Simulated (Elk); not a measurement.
# Light absorbed by a sheet of CdCl₂

A sheet of CdCl₂, a = 4.075 Å in the plane. Its cell was built from a single layer of ZnCl₂, with all Zn replaced by Cd. The response was computed with PBE in Elk, for independent particles, on a mesh of 14 × 14 × 1 k-points, with Lorentzian lines of 0.30 eV full width, widened afterwards by a Gaussian of 0.33 eV to dampen the ripples of the k-mesh. The curve is for a free sheet in a vacuum, with light falling on it at a right angle.

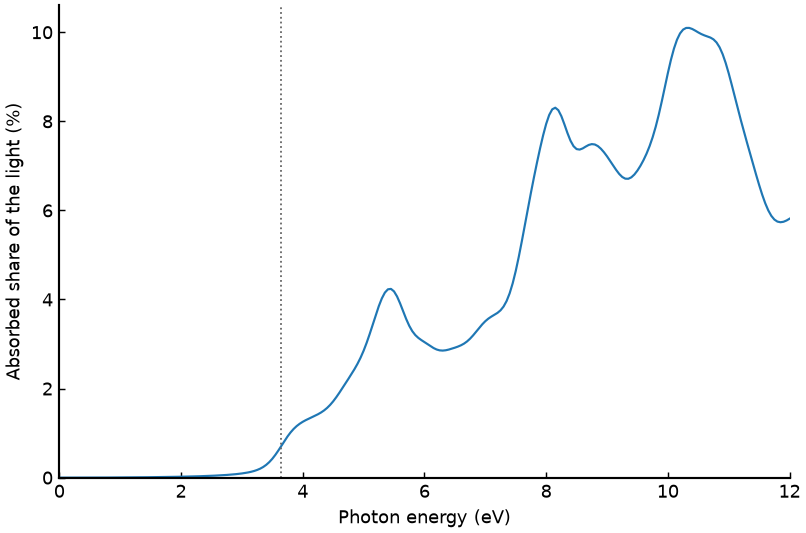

The dotted line marks the smallest vertical gap on the mesh, 3.65 eV. In the range drawn absorption is strongest at 10.4 eV, where the sheet takes up 10.1 % of the light. The first maximum lies at 5.4 eV with 4.2 %. At 5 eV it absorbs 2.8 %.

Weak waves in the curves can still stem from the k-mesh. The attraction between electron and hole, which binds excitons especially strongly in sheets, is left out. Local fields are left out too. PBE as a rule gives too small a gap, which the missing attraction, strong in sheets, offsets in part. Whether the sheet is stable in this form isn't tested.

Wall times in the study that this comes from, which may hold more runs than are used here (Elk, PBE, LAPW, CdCl2, 3 atoms, k-mesh 14×14×1), all on 4 threads of Arm Neoverse V2, shared host:

| run | wall time |
| --- | --- |
| SCF | 4.3 min |
| independent-particle spectrum | 3.6 s |

Each time is that of one step. Some steps read the files of earlier runs, which need not all be listed here.
